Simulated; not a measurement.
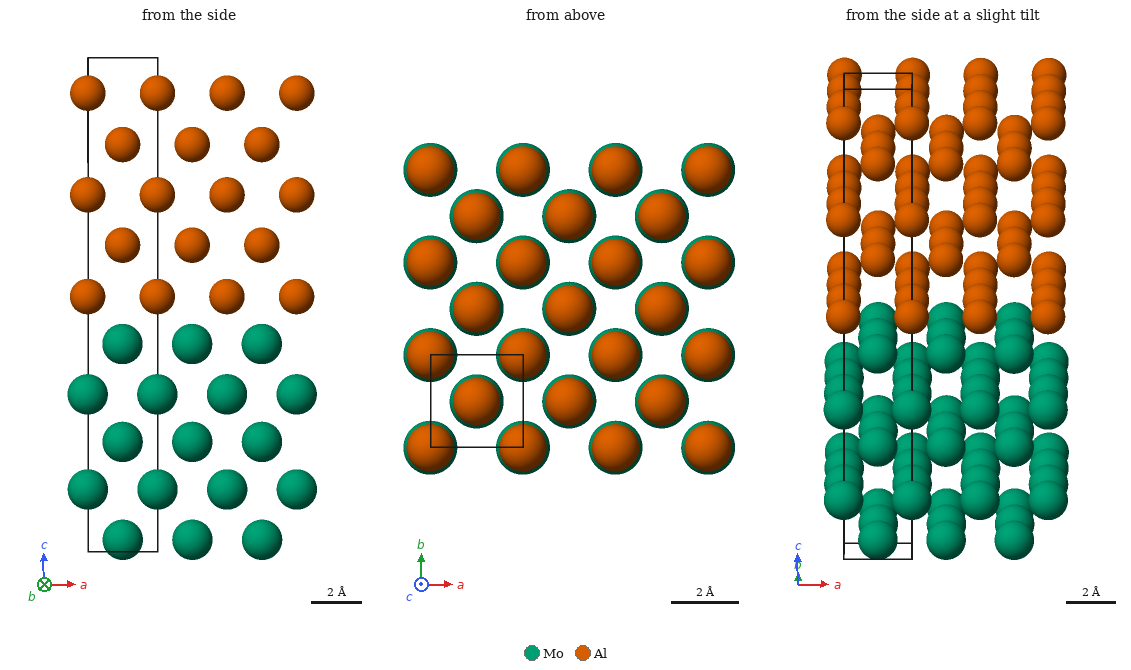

A spheres-only picture of a periodic stack of two materials, seen from the side, from above and from the side at a slight tilt; the box is the simulation cell in a reduced setting, and 3×3 cells are drawn in the plane (a layer on the cell's face shows at both ends).

**Name the layers and the planes on which they meet.**

Mo (1 0 0) (Fm-3m, 5 atoms) and Al (1 0 0) (Fm-3m, 5 atoms).

**Give the in-plane cell and the period of the stack.**

The in-plane vectors are 2.80 and 2.80 Å long, those of Mo, to which Al is strained; the stack repeats after 19.9 Å.

The atoms and the stacking vector were relaxed with the program, DFT PBEsol, scalar-relativistic, plane waves, PAW, the in-plane cell held. The two parents, named as they started, are listed structures, not always the stable forms, and thin layers can change their stacking on relaxation.

Run time: the PBEsol cell relaxation behind this (10 atoms in its input) took 3.6 min (wall time) on one thread (processor not recorded). The program was a development build.
